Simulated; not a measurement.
Single-point calculation, with input and output: ZrMo3

ZrMo3 (Pmm2, 8 atoms in the cell), computed with DFT LDA, scalar-relativistic, plane waves, PAW, no spin polarisation.

The structure derives from an entry of the Crystallography Open Database. Figures and captions count atoms from 1; the log counts them from 0 in places.

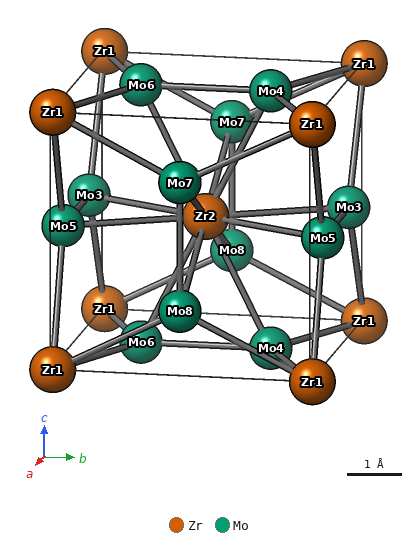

Figure 1. The input geometry (ball-and-stick view of the cell of the calculation, seen slightly off an axis; atoms are numbered from 1 in the order of the input).

Results in brief:

- outcome: converged
- space group (tolerance 0.01 Å): Pmm2 (25)
- electrons treated: 108
- free energy: −37209.4141 eV
- Fermi energy: 21.515 eV
- gap on the k-point mesh: none (metallic)
- pressure: 24.63 GPa
- largest force (length of the vector): 0.778 eV/Å
- hardware: 2 threads of Arm Neoverse N1, 98 GiB of memory available, shared host
- wall time: 2 min (CPU time 4 min)
- peak memory: 0.86 GiB

Notes:

The cell is under a pressure of 25 GPa at this level, so it is not at its equilibrium volume.

Input file:
```yaml
crystal:
  lattice:
    - [4.942, 0.0, 0.0]
    - [0.0, 4.942, 0.0]
    - [0.0, 0.0, 4.942]
  atoms:
    - { symbol: Zr, position: [0.0, 0.0101173614, 0.0] }
    - { symbol: Zr, position: [0.5, 0.5, 0.5] }
    - { symbol: Mo, position: [0.25, 0.0, 0.5] }
    - { symbol: Mo, position: [0.5, 0.75, 0.0] }
    - { symbol: Mo, position: [0.75, 0.0, 0.5] }
    - { symbol: Mo, position: [0.5, 0.25, 0.0] }
    - { symbol: Mo, position: [0.0, 0.5, 0.75] }
    - { symbol: Mo, position: [0.0, 0.5, 0.25] }
basis:
  ecutwfc: 420
  fft_grid_basis: typed
kpoints:
  mp_grid: { grid: [8, 8, 8] }
hamiltonian:
  xc: lda
  pseudopotentials: { kind: paw }
scf:
  occupations: { method: gaussian, width: 0.05 }
output:
  forces: true
  stress: true
  eigenvalues: true
  bader: true
  write_density: true
  volumetric_format: npy
```

Launched with:
```bash
dft run input.yaml --threads 2 --pin off --max-ram 4096MiB --backend cpu --events-out ev --progress --plain --runs-dir out
```

Log:
```
Engine: dft, aarch64-unknown-linux-gnu
Pseudopotentials: kind: paw
Pseudopotential: Zr, paw, valence charge 12, recommended cutoff 420 eV (normal), Zr.paw
Pseudopotential: Mo, paw, valence charge 14, recommended cutoff 420 eV (normal), Mo.paw
Functional definition: SPW92
  exchange = slater_x
  correlation = pw_c
Crystal: 8 atoms, lattice volume = 120.700 Å³
Basis set: ecut = 420 eV, 2373 PW (Γ)
Bands: 65, of which v1, the nominal top of the filled ones, is band 54 counted from 1 (53 counted from 0)
Symmetry: 4 space group operations
Space group: Pmm2 (ITA 25), of the structure as read, at distance tolerance 4.9e-5 Å
k-points: 125 of 512 (time reversal used)
Non-local potential: Zr, projectors of the file, l = 0: 3, l = 1: 2, l = 2: 2, l = 3: 2
Non-local potential: Mo, projectors of the file, l = 0: 3, l = 1: 2, l = 2: 2, l = 3: 1
PAW form: soft (Blöchl's): semilocal exchange-correlation on the pseudo side does not see the compensation charge
PAW frozen core: Zr, regenerated for the run's functional, and the local potential with it (the file was generated under x = pbe(κ = 0.804, μ = 0.2195149727645171), c = pbe(β = 0.06672455060314922))
PAW frozen core: Mo, regenerated for the run's functional, and the local potential with it (the file was generated under x = pbe(κ = 0.804, μ = 0.2195149727645171), c = pbe(β = 0.06672455060314922))
PAW one-centre angular grid: Zr, 590 points (default); XC on 64 Gauss nodes
PAW one-centre angular grid: Mo, 590 points (default); XC on 64 Gauss nodes
Initial density: superposition of atomic densities (neutral atoms: chi_scale 0, normalization atom), corrected by the library's trained network
Initial wavefunctions: pseudopotential atomic-orbital guess
Functional: x = slater, c = lda
SCF iter   1: F=—  HF=-37209.421818 eV  |F-HF|=—  |Δ(HF+E_count)|=         —  Δρ=9.39e-3  dr2=4.84e-2  ethr=1.77e-3  ⟨swp⟩=5.0  Hψ=26960  notcnv=0  defer=47
preconditioner: auto → Kerker (q_TF=auto, 2.678 Å⁻¹)  [metal: Δε(μ)=0.011 eV  Ē_g=4.158 eV  σ=0.050 eV  W_gap=0.13  n_scr=32 (ndim 8)  ℏωp=22.4 eV  f_vac=0.000  D(μ)=6.54/eV (n_scr^D=80)]
SCF iter   2: F=—  HF=-37209.417284 eV  |F-HF|=—  |Δ(HF+E_count)|=   4.53e-3  Δρ=5.35e-3  dr2=1.64e-2  ethr=4.48e-5  ⟨swp⟩=1.7  Hψ=9734  notcnv=0  defer=59
SCF iter   3: F=—  HF=-37209.414088 eV  |F-HF|=—  |Δ(HF+E_count)|=   3.20e-3  Δρ=3.82e-4  dr2=6.46e-5  ethr=1.51e-5  ⟨swp⟩=2.0  Hψ=10317  notcnv=0  defer=59
SCF iter   4: F=—  HF=-37209.414098 eV  |F-HF|=—  |Δ(HF+E_count)|=   9.84e-6  Δρ=7.85e-5  dr2=7.08e-6  ethr=5.98e-8  ⟨swp⟩=2.3  Hψ=14000  notcnv=0  defer=59
SCF iter   5: F=—  HF=-37209.414097 eV  |F-HF|=—  |Δ(HF+E_count)|=   1.40e-6  Δρ=1.50e-5  dr2=1.81e-7  ethr=6.55e-9  ⟨swp⟩=2.0  Hψ=10355  notcnv=0  defer=59
SCF iter   6: F=-37209.414097 eV  HF=-37209.414097 eV  |F-HF|=3.10e-9  |Δ(HF+E_count)|=   3.73e-8  Δρ=2.87e-6  dr2=8.04e-9  ethr=9.26e-11  ⟨swp⟩=8.8  Hψ=29591  notcnv=0
SCF 1 converged in 6 iterations: F = -37209.414097 eV  dr2 = 8.04e-9
  greatest PAW one-centre occupation: 0.999 electrons in one spin orbital (limit 2), on the Mo atom at site 5 (counted from 0), in its partial waves of l = 0
```

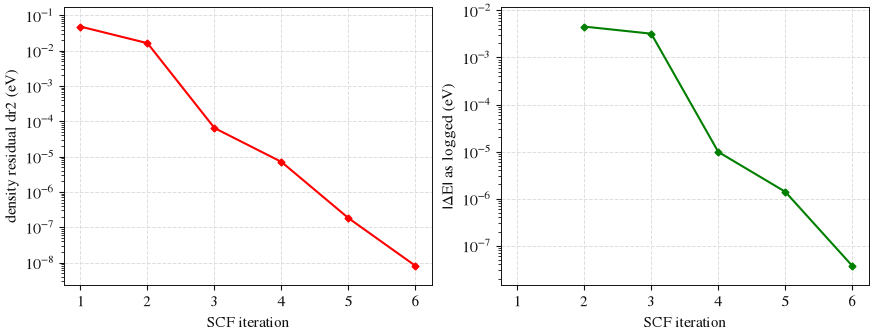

Figure 2. Convergence of the self-consistent field: density residual dr2 and size of the energy change against the SCF iteration. The residual falls at every step.

```
SCF converged after 6 iterations
Free energy (F): -37209.414097 eV
Harris-Foulkes:  -37209.414097 eV  (|F-HF|=3.10e-9)
Internal energy: -37209.405723 eV  (E = F + TS)
E sigma→0 (E₀):  -37209.409910 eV
Entropy (-TS):   -0.008373 eV (-1.047 meV/atom)
Fermi energy:    21.514816 eV
--- Per-component energies (eV) ---
  E_band       = -261.978762
  E_kinetic    = 3365.994907
  E_local      = -5551.225658  (includes V_loc(G=0)·N_el)
  E_nonlocal   = 1066.456831
  E_hartree    = 1845.577253
  E_xc         = -1431.356971
  E_vxc        = -1773.996724  (∫ρ·V_xc dr)
  E_paw        = -24241.200309  (= ΣΔE_a)
  E_vpaw       = -1060.362568  (= ΣTr[D̂ρ^β])
  E_aug_tail   = 0.000223  (compensation charges beyond the density's cutoff)
  E_ewald      = -12267.229698
  E_core_change = 3.577699  (= ΣΔE_core)
  E_smearing   = -0.008373  (= −TS)
  E_closure    = 0.000000  (closes the sum)
  Σ components = -37209.414097   (vs F -37209.414097, Δ=0.00e0)
--- Forces (eV/Å), atoms counted from 1 ---
  atom   1  Zr     0.00000000    -0.77767812     0.00000000
  atom   2  Zr     0.00000000     0.03712533     0.00000000
  atom   3  Mo     0.00114338    -0.07715056     0.00000000
  atom   4  Mo     0.00000000     0.04287364     0.00000000
  atom   5  Mo    -0.00114338    -0.07715056     0.00000000
  atom   6  Mo     0.00000000     0.02486420     0.00000000
  atom   7  Mo     0.00000000     0.41356292    -0.00960362
  atom   8  Mo     0.00000000     0.41356292     0.00960362
  max |Σ_I F_I| component: 9.75e-6 eV/Å
--- Stress (GPa, compression-positive) ---
       24.626185       0.000000       0.000000
        0.000000      24.579608       0.000000
        0.000000       0.000000      24.672697
  P = ⅓ Tr σ = 24.6262 GPa (246.262 kbar)
--- Band table (eV; the first three rows and the last of 125) ---
  k-point 0: bands = ["-39.1078", "-39.0011", "-39.0006", "-38.6992", "-38.6990", "-38.6983", "-26.0194", "-26.0067", "-14.3737", "-14.3727", "-14.1599", "-13.4659", "-13.4651", "-13.4648", "-12.9686", "-12.9680", "-12.9662", "-12.9624", "-12.9599", "-12.9590", "-12.8181", "-12.8177", "-12.8177", "-12.1284", "-12.1284", "-12.1275", "-4.3216", "-4.3209", "-4.3207", "-4.2964", "-4.2959", "-4.2952", "14.8741", "16.7291", "16.7332", "17.3174", "17.3235", "17.3242", "17.8949", "18.5308", "18.5891", "18.6263", "18.6282", "18.7418", "19.3225", "19.3227", "19.3241", "19.8938", "19.8990", "21.0025", "21.0831", "21.1043", "21.1046", "21.1851", "22.4808", "22.5135", "22.5146", "22.8631", "22.8670", "22.8814", "23.5022", "23.5022", "23.5056", "24.1099", "24.1109"]
  k-point 1: bands = ["-39.1012", "-39.0038", "-38.9924", "-38.7120", "-38.6992", "-38.6983", "-26.0195", "-26.0077", "-14.3712", "-14.3325", "-14.1347", "-13.4626", "-13.4618", "-13.4379", "-13.0153", "-13.0144", "-12.9720", "-12.9607", "-12.9112", "-12.9103", "-12.8254", "-12.8251", "-12.8233", "-12.2196", "-12.1284", "-12.1276", "-4.3296", "-4.3185", "-4.3178", "-4.3040", "-4.2949", "-4.2936", "15.0271", "16.6311", "16.8955", "17.2737", "17.3687", "17.3753", "17.9515", "18.4654", "18.4841", "18.6332", "18.7200", "18.7342", "18.9309", "19.4187", "19.4208", "19.8172", "20.0824", "20.7856", "21.0772", "21.0849", "21.2462", "21.4546", "22.1306", "22.1323", "22.5372", "22.6083", "23.2412", "23.2471", "23.4208", "23.5145", "23.5203", "23.9598", "24.1361"]
  k-point 2: bands = ["-39.0843", "-39.0125", "-38.9659", "-38.7485", "-38.6992", "-38.6982", "-26.0196", "-26.0105", "-14.3651", "-14.2943", "-13.9798", "-13.4548", "-13.4541", "-13.3643", "-13.0531", "-13.0520", "-13.0071", "-12.9448", "-12.8705", "-12.8694", "-12.8401", "-12.8394", "-12.8389", "-12.4741", "-12.1286", "-12.1278", "-4.3491", "-4.3246", "-4.3127", "-4.3125", "-4.2896", "-4.2880", "15.4547", "16.4545", "17.2098", "17.2754", "17.4930", "17.4995", "18.0929", "18.2143", "18.2241", "18.4369", "18.6501", "18.6996", "18.7019", "19.5470", "19.5491", "19.9366", "20.3908", "20.6021", "21.1997", "21.1997", "21.4895", "21.6614", "21.7434", "21.7769", "22.0101", "22.8640", "22.9648", "22.9701", "23.2722", "23.6681", "23.9732", "23.9756", "24.1150"]
  k-point 124: bands = ["-38.8733", "-38.8707", "-38.8706", "-38.8705", "-38.8704", "-38.8662", "-26.0259", "-26.0253", "-13.3596", "-13.3574", "-13.3572", "-13.3559", "-13.3531", "-13.3530", "-13.2947", "-13.2940", "-12.9740", "-12.9704", "-12.9692", "-12.9689", "-12.9678", "-12.9657", "-12.8976", "-12.8971", "-12.8964", "-12.8961", "-4.3341", "-4.3337", "-4.3332", "-4.3332", "-4.3318", "-4.3315", "17.4518", "17.4557", "17.4659", "17.4675", "17.4770", "17.4817", "18.7023", "18.7158", "18.7164", "18.7200", "19.0450", "19.0460", "19.3899", "19.3953", "19.4023", "19.4110", "19.4159", "19.4192", "21.0232", "21.0411", "21.0608", "21.0617", "21.0807", "21.0922", "22.7965", "22.8272", "22.8399", "22.8410", "22.8597", "22.8842", "25.0781", "25.1153", "25.1256"]
--- Bader charges: 8 sites ---
  site symbol  charge [e]  shift [e]
     0     Zr      0.8866     0.0002
     1     Zr      0.8882     0.0002
     2     Mo     -0.2956     0.0001
     3     Mo     -0.2918     0.0001
     4     Mo     -0.2956     0.0001
     5     Mo     -0.2998     0.0001
     6     Mo     -0.2960     0.0001
     7     Mo     -0.2960     0.0001
  estimated error of the sums over rays = 6.5e-4 e
```

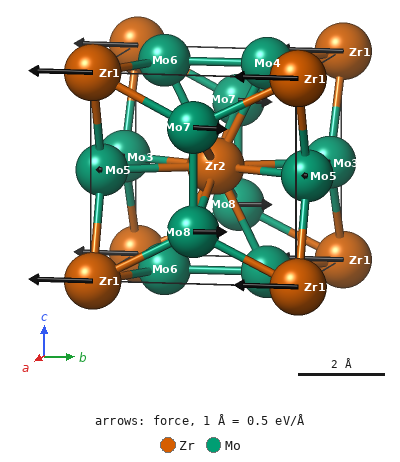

Figure 3. Forces on the atoms as black arrows (ball-and-stick view of the cell of the calculation, seen slightly off an axis; atoms are numbered from 1 in the order of the input); the smallest are left out. The largest act on Zr1 (0.78 eV/Å); Mo7, Mo8 (0.41 eV/Å). The geometry is not a stationary point of this energy.
